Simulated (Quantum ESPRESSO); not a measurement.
Consider MgTi2O4 (I-4m2).

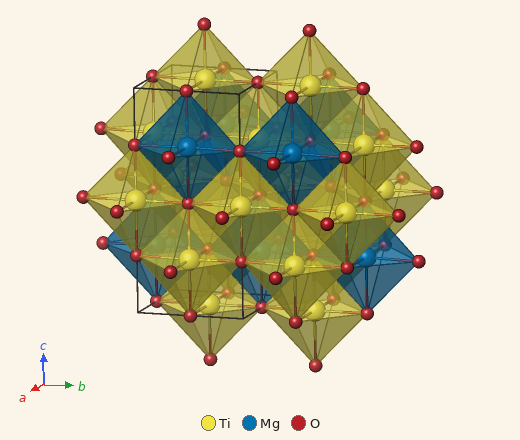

The structure (titanium yellow, magnesium blue, oxygen red). 1×2×1 conventional cells are drawn. Some periodic images of atoms are drawn too.

```xyz
7
Lattice="-2.0575 2.0575 4.2323 2.0575 -2.0575 4.2323 2.0575 2.0575 -4.2323" Properties=species:S:1:pos:R:3 pbc="T T T"
Ti    0.0000    2.0575    2.1161
Ti    0.0000    0.0000    4.2323
Mg    2.0575    0.0000    2.1161
O     2.0575    0.0000    0.0034
O     0.0000    0.0000    2.1576
O     2.0575    0.0000    4.2289
O     0.0000    0.0000    6.3070
```

Absorber: atom 1, with 4 O at 2.06 Å and 2 O at 2.12 Å (distorted octahedral, site symmetry -4m2). Method: Quantum ESPRESSO XSpectra, PBEsol, excited-electron core hole (neutral cell), 14-atom cell with 5.1 Å between holes, 5×5×4 k points, dipole transitions, Lorentzian half width 0.47 eV up to 4 eV, rising linearly to 4 eV at 25 eV.

Question: What does the Ti K edge look like?

Main maxima up to 30 eV above the zero (height): 3.3 eV (0.23), 17.4 eV (2.11) and 29.1 eV (1.38). A K edge sees empty p states. The first eV above the zero hold little dipole weight, as the lowest empty bands are of d character; the main edge, of 4p character, rises through 0.6 near 7 eV above the zero. The total-energy difference is 4979.15 eV. One term is added: -22.82 eV, since the hole is spin-paired here and a spin-polarised one costs that much less in the free atom (computed apart). The photon energy is then 4956.33 eV. The tabulated edge of the element is 4966 eV. The functional leaves an error in such absolute values: in the free atom PBEsol prices this hole 6.2 eV below PBE (computed apart), and PBE is itself good to a few eV.

The Ti K spectrum (energy from the energy zero of the input (xe0, at the border of filled and empty states); intensity scaled to a mean of 1 over the first 20 eV; the points at xe0, where the cut of filled states can leave a spike, are interpolated; polarised curves are means over the symmetry-equivalent atoms):

```tsv
E (eV)	isotropic	ε ⊥ c	ε ∥ c
-2.0	0.02	0.02	0.02
-0.5	0.03	0.04	0.03
1.0	0.07	0.08	0.05
2.5	0.14	0.17	0.07
4.0	0.19	0.23	0.11
5.5	0.33	0.33	0.32
7.0	0.67	0.61	0.78
8.5	0.84	0.72	1.08
10.0	1.01	0.98	1.07
11.5	1.10	1.07	1.17
13.0	1.21	1.17	1.30
14.5	1.53	1.48	1.63
16.0	1.95	1.89	2.06
17.5	2.10	2.09	2.13
19.0	1.92	1.96	1.85
20.5	1.66	1.72	1.54
22.0	1.46	1.52	1.35
23.5	1.36	1.42	1.24
25.0	1.33	1.40	1.21
26.5	1.35	1.41	1.22
28.0	1.38	1.43	1.26
29.5	1.38	1.42	1.30
31.0	1.35	1.37	1.31
```

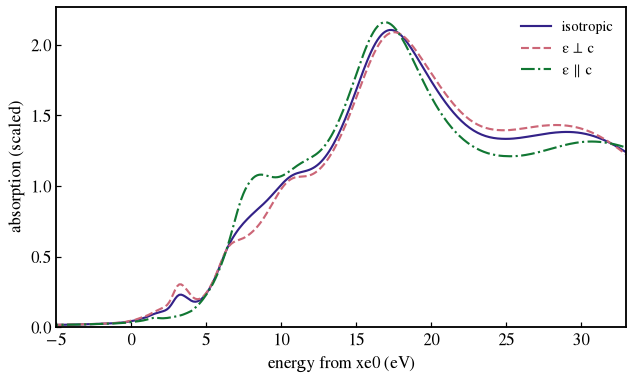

The Ti K edge.

The unit cell's mesh shows no gap over 0.35 eV. That is right for a metallic compound; for a small-gap or correlated insulator it would be the fault of the functional or of the assumed magnetic order, and the hole would be screened too well. Quadrupole 1s→3d transitions, which feed the pre-edge, are not in the dipole spectrum. The crystal has 2 inequivalent Ti sites and not all are shown here, while a measurement adds them all. The holes are only 5.1 Å apart, so the shape is probably not converged with cell size; no larger cell was run here. Lifetime broadening is put in by hand, and intensities beyond about 20 eV depend on it and on the partial waves. The structure is a computed Materials Project entry and may be a hypothetical form.

Run times and hardware (PBEsol, MgTi2O4, cutoff 58 Ry), on shared hosts:

| program | run | atoms | k-mesh | core hole | hardware | wall time |
| --- | --- | --- | --- | --- | --- | --- |
| Quantum ESPRESSO's pw.x | SCF | 7 | 9×9×9 | – | 4 MPI ranks of Intel Xeon Platinum 8488C (Sapphire Rapids) | 87 s |
| Quantum ESPRESSO's pw.x | SCF | 14 | 5×5×5 | XCH | 4 MPI ranks of Intel Xeon Platinum 8488C (Sapphire Rapids) | 2.7 min |
| Quantum ESPRESSO's xspectra.x | a stored spectrum broadened anew | 14 | 5×5×4 | XCH | 1 thread of Intel Xeon Platinum 8488C (Sapphire Rapids) | 5.6 s |

Each time is that of one step. Some steps read the files of earlier runs, which need not all be listed here.

[Banner, clock and machine lines of the logs are left out without a mark of their own.]

[Logs are printed without paths, hosts, clocks, repeated set-up lines and the standing remarks that a program may print on its own settings, such as how far it seeks lower states.]

[Hosts, paths, dates, database ids (printed as entryN), source tags and the programs' standing remarks are cut or masked in the printed files.]

[Lists of maxima count a maximum above −3 eV only where it reaches 4 % of the highest in the window and stands out from its surroundings by 2 % of it (1.5 % where it reaches 55 %); shoulders and weaker maxima are passed over, and of the rest the first, up to two pre-edge ones and the few strongest are named.]

[This study's Quantum ESPRESSO runs used version 7.5.]
